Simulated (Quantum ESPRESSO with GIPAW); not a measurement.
# LiF: how strain moves the 19F line

GIPAW runs (PBEsol, plane-wave PAW from pslibrary 1.0.0 recipes, cutoffs 55 and 330 Ry, one 7×7×4 mesh for all shielding runs; Quantum ESPRESSO with GIPAW, a patched development version; no spin-orbit coupling, no macroscopic shape term) on LiF, space group P6_3mc before straining. The cell below is strained in the basal plane, with the c axis held, and the atoms are relaxed in pw.x at each strain, zero included.

```
F Li
1.0
     3.06094    0.00000    0.00000
    -1.53047    2.65085    0.00000
     0.00000    0.00000    4.80732
F Li
2 2
Direct
  0.66667 0.33333 0.49384
  0.33333 0.66667 0.99384
  0.66667 0.33333 0.88115
  0.33333 0.66667 0.38115
```

The cell is a computed entry of the Materials Project; it need not be the form that is stable at ambient conditions.

The bonds are those of F (atom 1; bound to Li4). One row is withheld.

```csv
strain (%),mean bond (Å),σ_iso F (ppm),σ_iso Li (ppm),span F (ppm)
-2,1.8259,357.82,80.404,0.1
-1.5,1.8323,358.75,80.527,0.1
-1,1.8388,359.66,80.650,0.2
0,1.8518,361.43,80.892,0.4
+0.5,1.8581,362.28,81.009,0.5
+1,1.8648,?,?,?
+2,1.8780,364.82,81.360,0.6
```

**Task.** Fit σ_iso of F against strain, judge whether a straight line is enough, and predict the withheld row at +1 %.

1. With n = 6: Σx = -2.000, Σy = 2164.76, Σx² = 11.5000, Σxy = -702.645.

2. Slope b = (nΣxy − ΣxΣy)/(nΣx² − (Σx)²) = 1.75 ppm per %, intercept a = (Σy − bΣx)/n = 361.38 ppm.

3. Residuals (run less line), in the order of the table: -0.06, -0.00, +0.03, +0.05, +0.03, -0.05 ppm. They bend in one sense; the largest is 0.8 % of the range of σ, so a line serves for most purposes and a parabola takes up the rest: σ = 361.43 + 1.747 x − 0.026 x², with residuals of 0.01 ppm or less.

4. At +1 % (inside the fitted range) the line gives 363.12 ppm and the parabola 363.15 ppm.

5. The run gives:

```csv
strain (%),mean bond (Å),σ_iso F (ppm),σ_iso Li (ppm),span F (ppm)
+1,1.8648,363.15,81.128,0.5
```

Prediction less run: the line misses by -0.03 ppm, the parabola hits it to the digits shown. By the parabola, a strain of +1 % changes σ of F by +1.72 ppm and one of −1 % by -1.77 ppm; the mean slope is +1.75 ppm per %, or 1.3 ppm for 0.01 Å of mean bond length. The shift moves the opposite way, scaled by the slope of a reference line. Over the table σ of Li goes from 80.40 to 81.36 ppm. Zero strain is the database's lattice with relaxed atoms, not this functional's rest cell, and neither cutoff nor mesh was tested for the slopes. The omitted shape term, common to all sites, changes with strain too. This build of gipaw.x prints that it is not audited and that its numbers are no references by themselves. The relaxations ran on cheaper settings and stop at small residual forces, which adds noise that small residuals can't be told from.

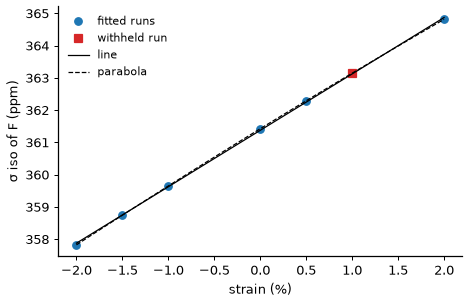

σ_iso of F against strain.

Wall times in the study that this comes from, which may hold more runs than are used here (PBEsol, LiF, 4 atoms, k-mesh 7×7×4, cutoff 55 Ry), all on 4 MPI ranks of Arm Neoverse V2, shared host:

| program | run | runs | wall time |
| --- | --- | --- | --- |
| Quantum ESPRESSO's pw.x | SCF | 7 | 3.8 to 4 s each |
| Quantum ESPRESSO's gipaw.x | NMR shieldings | 7 | 43 to 45 s each |

Each time is that of one step. Some steps read the files of earlier runs, which need not all be listed here.

[Banner, clock, file and message-heading lines were taken out of the pw.x and gipaw.x logs.]

[Logs are printed without paths, hosts, clocks, repeated set-up lines and the standing remarks that a program may print on its own settings, such as how far it seeks lower states.]

[Hosts, paths, dates, database ids (printed as entryN), source tags and the programs' standing remarks are cut or masked in the printed files.]

[This study's Quantum ESPRESSO runs used a patched development version (8.0dev).]
